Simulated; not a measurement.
# C₆H₃F₃: single points with varied inputs, part 2 of 2

Gaussian basis; the settings change from run to run. The steps go on from the part before.

### 7 PBE0/aug-cc-pVDZ

Options: multiplicity 3, a grid of angular degree 47, D4 dispersion.

The input, in.yaml:

```yaml
crystal:
  periodic: [false, false, false]
  atoms:
    - {symbol: F, position_ang: [0.542093, -1.683361, 2.024505]}
    - {symbol: C, position_ang: [0.300079, -0.866892, 1.002901]}
    - {symbol: C, position_ang: [0.993939, -1.002089, -0.182771]}
    - {symbol: C, position_ang: [0.716870, -0.134279, -1.227514]}
    - {symbol: C, position_ang: [-0.241571, 0.857910, -1.092230]}
    - {symbol: C, position_ang: [-0.922496, 0.973641, 0.102962]}
    - {symbol: F, position_ang: [-1.848047, 1.914877, 0.265129]}
    - {symbol: C, position_ang: [-0.662504, 0.117495, 1.161308]}
    - {symbol: F, position_ang: [-1.322464, 0.237957, 2.304227]}
    - {symbol: H, position_ang: [1.738243, -1.783306, -0.267807]}
    - {symbol: H, position_ang: [1.255998, -0.232674, -2.161151]}
    - {symbol: H, position_ang: [-0.472941, 1.545522, -1.895459]}
basis:
  gaussian: {orbitals: aug-cc-pVDZ, final_grid: {core_spheres: 20, valence_spheres: 16, degree: 47}}
magnetization: {spin_polarized: true, initial_magnetization: 2}
hamiltonian: {xc: {name: PBE0}, dispersion: d4}
output: {forces: true}
```

The run is started by

```bash
> dft run in.yaml --threads 4 --pin off --events-out ev --progress --plain --max-ram 11315MiB
```

The program printed, cut to the lines that bear on the results:

```text
Functional definition: PBE0
  name "PBE0"
  cite "Adamo & Barone, J. Chem. Phys. 110, 6158 (1999) doi:10.1063/1.478522"
  cite "Perdew, Burke & Ernzerhof, Phys. Rev. Lett. 77, 3865 (1996) doi:10.1103/PhysRevLett.77.3865"
  parent pbe
[...]
2100 factors; their error is unknown
[...]
mean field -14403.10711944 eV, -529.3044238628 hartree, gradient 1.2e-6 eV, S^2 2.057274; 5 other end points of the search recorded, 0 dependent functions left out
[...]
reference -14403.10719230 eV, -529.3044265401 hartree; 34, 32 occupied and 200, 202 virtual orbitals, 2100 factors
Total energy: -14403.38260672 eV, -529.3145478336 hartree
Atom 0 at     0.542093    -1.683361     2.024505 Å, force    -0.119917    -0.090630     0.417606 eV/Å
Atom 1 at     0.300079    -0.866892     1.002901 Å, force     3.800539    -3.647663    -1.071207 eV/Å
Atom 2 at     0.993939    -1.002089    -0.182771 Å, force    -0.041475    -0.159326     0.383150 eV/Å
Atom 3 at     0.716870    -0.134279    -1.227514 Å, force     3.436317    -3.434864    -0.713317 eV/Å
Atom 4 at    -0.241571     0.857910    -1.092230 Å, force    -3.578709     3.582312     0.733438 eV/Å
Atom 5 at    -0.922496     0.973641     0.102962 Å, force     0.117470     0.123979    -0.474712 eV/Å
Atom 6 at    -1.848047     1.914877     0.265129 Å, force    -0.263014     0.236278     0.104291 eV/Å
Atom 7 at    -0.662504     0.117495     1.161308 Å, force    -3.525870     3.605236     0.581155 eV/Å
Atom 8 at    -1.322464     0.237957     2.304227 Å, force    -0.018182    -0.136256     0.291834 eV/Å
Atom 9 at     1.738243    -1.783306    -0.267807 Å, force     0.151226    -0.160304    -0.014389 eV/Å
Atom 10 at     1.255998    -0.232674    -2.161151 Å, force     0.135395    -0.075574    -0.139637 eV/Å
Atom 11 at    -0.472941     1.545522    -1.895459 Å, force    -0.093779     0.156813    -0.098211 eV/Å
Dipole moment:     0.258007    -0.079995    -0.385421 e Å
```

Wall time 95 s (4 threads of Arm Neoverse V2, shared host); peak memory 1.7 GiB.

Largest force 5.376 eV/Å, dipole 2.26 D, ⟨S²⟩ 2.057.

### 8 B2PLYP/pcseg-2

Options: charge +1, multiplicity 2, the search for lower states set to full.

in.yaml, as its differences from that of step 7:

```diff
@@ -16,5 +16,6 @@
 basis:
-  gaussian: {orbitals: aug-cc-pVDZ, final_grid: {core_spheres: 20, valence_spheres: 16, degree: 47}}
-magnetization: {spin_polarized: true, initial_magnetization: 2}
-hamiltonian: {xc: {name: PBE0}, dispersion: d4}
-output: {forces: true}
+  gaussian: {orbitals: pcseg-2}
+total_charge: 1
+magnetization: {spin_polarized: true, initial_magnetization: 1}
+hamiltonian: {xc: {name: B2PLYP}}
+scf: {lower_state_search: full}
```

Same command.

The program printed, cut to the lines that bear on the results:

```text
Functional definition: B2PLYP
  name "B2PLYP"
  cite "Grimme, J. Chem. Phys. 124, 034108 (2006) doi:10.1063/1.2148954"
  cite "Becke, Phys. Rev. A 38, 3098 (1988) doi:10.1103/PhysRevA.38.3098"
  cite "Lee, Yang & Parr, Phys. Rev. B 37, 785 (1988) doi:10.1103/PhysRevB.37.785"
[...]
1904 factors; integrals over basis functions are off by at most 9.3e-4 eV
[...]
mean field -14392.44669777 eV, -528.9126605922 hartree, gradient 2.5e-6 eV, S^2 0.779772; 6 other end points of the search recorded, 0 dependent functions left out
9 core orbitals not correlated: weight in the atoms' cores, before any rotation towards them, 1.000 or more for the frozen orbitals, at most 0.000 for the correlated occupied ones
reference -14392.44685987 eV, -528.9126665492 hartree; 24, 23 occupied and 279, 280 virtual orbitals, 1904 factors
second order -52.26401731 eV of doubles, -0.00000000 eV of singles
Total energy: -14406.55814454 eV, -529.4312466960 hartree
```

Run time: 2.4 min. Hardware: 4 threads of Arm Neoverse V2, shared host; peak memory 1.8 GiB.

⟨S²⟩ 0.780.

### 9 B3LYP5/x2c-TZVPPall

Options: the search for lower states set to light.

in.yaml, as its differences from that of step 8:

```diff
@@ -16,6 +16,4 @@
 basis:
-  gaussian: {orbitals: pcseg-2}
-total_charge: 1
-magnetization: {spin_polarized: true, initial_magnetization: 1}
-hamiltonian: {xc: {name: B2PLYP}}
-scf: {lower_state_search: full}
+  gaussian: {orbitals: x2c-TZVPPall}
+hamiltonian: {xc: {name: B3LYP5}}
+scf: {lower_state_search: light}
```

Launched as before.

The program printed, cut to the lines that bear on the results:

```text
Functional definition: B3LYP5
  name "B3LYP5"
  cite "Stephens, Devlin, Chabalowski & Frisch, J. Phys. Chem. 98, 11623 (1994) doi:10.1021/j100096a001"
  cite "Becke, Phys. Rev. A 38, 3098 (1988) doi:10.1103/PhysRevA.38.3098"
  cite "Lee, Yang & Parr, Phys. Rev. B 37, 785 (1988) doi:10.1103/PhysRevB.37.785"
  cite "Vosko, Wilk & Nusair, Can. J. Phys. 58, 1200 (1980) doi:10.1139/p80-159"
[...]
1725 factors; their error is unknown
[...]
mean field -14429.60040578 eV, -530.2780341779 hartree, gradient 7.6e-5 eV, S^2 0.000000; 0 other end points of the search recorded, 0 dependent functions left out
reference -14429.60065018 eV, -530.2780431595 hartree; 33, 33 occupied and 288, 288 virtual orbitals, 1725 factors
Total energy: -14429.60065018 eV, -530.2780431595 hartree
Relativity: scalar
```

Wall time 4.5 s (4 threads of Arm Neoverse V2, shared host); peak memory 0.8 GiB.

### 10 wB97M-V/cc-pVTZ-DK

Set apart from the defaults: coordinates scaled by 1.25.

The input, in.yaml:

```yaml
crystal:
  periodic: [false, false, false]
  atoms:
    - {symbol: F, position_ang: [0.677616, -2.104202, 2.530631]}
    - {symbol: C, position_ang: [0.375099, -1.083615, 1.253626]}
    - {symbol: C, position_ang: [1.242424, -1.252611, -0.228463]}
    - {symbol: C, position_ang: [0.896088, -0.167849, -1.534393]}
    - {symbol: C, position_ang: [-0.301964, 1.072387, -1.365288]}
    - {symbol: C, position_ang: [-1.153120, 1.217051, 0.128702]}
    - {symbol: F, position_ang: [-2.310059, 2.393597, 0.331411]}
    - {symbol: C, position_ang: [-0.828130, 0.146869, 1.451635]}
    - {symbol: F, position_ang: [-1.653080, 0.297447, 2.880284]}
    - {symbol: H, position_ang: [2.172804, -2.229132, -0.334758]}
    - {symbol: H, position_ang: [1.569998, -0.290843, -2.701439]}
    - {symbol: H, position_ang: [-0.591176, 1.931902, -2.369324]}
basis:
  gaussian: {orbitals: cc-pVTZ-DK}
hamiltonian: {xc: {name: wB97M-V}}
output: {forces: true}
```

Launched as before.

The program printed, cut to the lines that bear on the results:

```text
Functional definition: wB97M-V
  name "wB97M-V"
  cite "Mardirossian & Head-Gordon, J. Chem. Phys. 144, 214110 (2016) doi:10.1063/1.4952647"
  cite "Becke, J. Chem. Phys. 107, 8554 (1997) doi:10.1063/1.475007"
  cite "Vydrov & Van Voorhis, J. Chem. Phys. 133, 244103 (2010) doi:10.1063/1.3521275"
  # Of w^i u^j: cxij and so on, Table III.
[...]
  gx(w, u) = 1 - cx + cx01*u + cx10*w
  gss(w, u) = css00 + css04*u^4 + css10*w + css20*w^2 + css43*w^4*u^3
  gos(w, u) = cos00 + cos10*w + (cos20 + cos21*u)*w^2 + (cos60 + cos61*u)*w^6
[...]
      + integral(e_c_pw_mod_opposite_spin*gos(b97_w_opposite, b97_u_opposite)) + vv10(b, c)
1608 factors; their error is unknown
377 factors; integrals over basis functions are off by at most 1.2e-5 eV
[...]
Atom 2 at     1.242424    -1.252611    -0.228463 Å, force    -1.645174     1.607573     0.410411 eV/Å
Atom 3 at     0.896088    -0.167849    -1.534393 Å, force    -1.388612     0.253570     2.405101 eV/Å
Atom 4 at    -0.301964     1.072387    -1.365288 Å, force     0.331212    -1.367732     1.865235 eV/Å
Atom 5 at    -1.153120     1.217051     0.128702 Å, force     1.067920    -1.222609     0.067706 eV/Å
Atom 6 at    -2.310059     2.393597     0.331411 Å, force     4.334040    -4.407148    -0.760007 eV/Å
Atom 7 at    -0.828130     0.146869     1.451635 Å, force     0.590049    -0.107690    -1.021873 eV/Å
Atom 8 at    -1.653080     0.297447     2.880284 Å, force     3.165999    -0.577894    -5.482875 eV/Å
Atom 9 at     2.172804    -2.229132    -0.334758 Å, force    -3.397473     3.526375     0.461971 eV/Å
Atom 10 at     1.569998    -0.290843    -2.701439 Å, force    -2.435785     0.444549     4.218156 eV/Å
Atom 11 at    -0.591176     1.931902    -2.369324 Å, force     0.996279    -3.088203     3.696213 eV/Å
Dipole moment:     0.671349    -0.122533    -1.162636 e Å
```

Run time: 16 s. Hardware: 4 threads of Arm Neoverse V2, shared host; peak memory 1.3 GiB.

Largest force 6.358 eV/Å, dipole 6.48 D.

### 11 The runs in one table

| level | charge | multiplicity | geometry | functions | energy (eV) | time |
| --- | --- | --- | --- | --- | --- | --- |
| PBE/STO-3G | 0 | 1 | relaxed | 48 | -14210.332 | 0.6 s |
| PBE0-DH/cc-pVDZ | 0 | 3 | relaxed | 141 | -14400.618 | 20 s |
| PBE/STO-3G | 1 | 2 | shaken | 48 | -14195.361 | 3.7 s |
| wB97/def2-TZVPP | 0 | 1 | relaxed | 321 | -14424.037 | 12 s |
| PBE/cc-pVTZ-DK | 0 | 3 | relaxed | 312 | -14416.085 | 7 s |
| PBE0/aug-cc-pVDZ | 0 | 3 | relaxed | 234 | -14403.383 | 95 s |
| B2PLYP/pcseg-2 | 1 | 2 | relaxed | 312 | -14406.558 | 2.4 min |
| B3LYP5/x2c-TZVPPall | 0 | 1 | relaxed | 321 | -14429.601 | 4.5 s |
| wB97M-V/cc-pVTZ-DK | 0 | 1 | scaled | 312 | -14413.493 | 16 s |

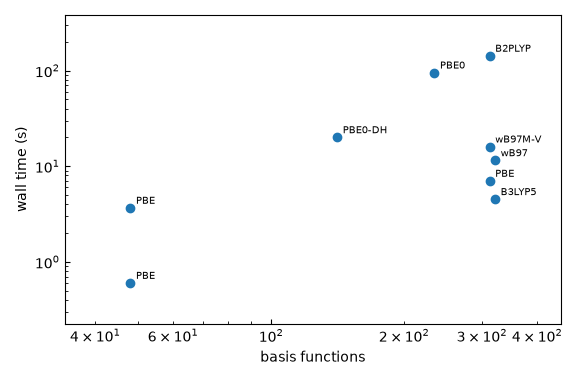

Wall time against the number of basis functions (shared host).

### 12 Summary of results

This closing draws on all 2 parts.

| quantity | value |
| --- | --- |
| runs | 9 |
| quickest | PBE/STO-3G, 0.6 s |
| slowest | B2PLYP/pcseg-2, 2.4 min |
| spread of total energies, same state and geometry | 219.3 eV |

Run time spans a factor of 238, from PBE/STO-3G to B2PLYP/pcseg-2. The jobs differ in tasks and options as well as level. Total energies at one charge and spin differ by 219 eV between levels, so only differences within one level mean anything.
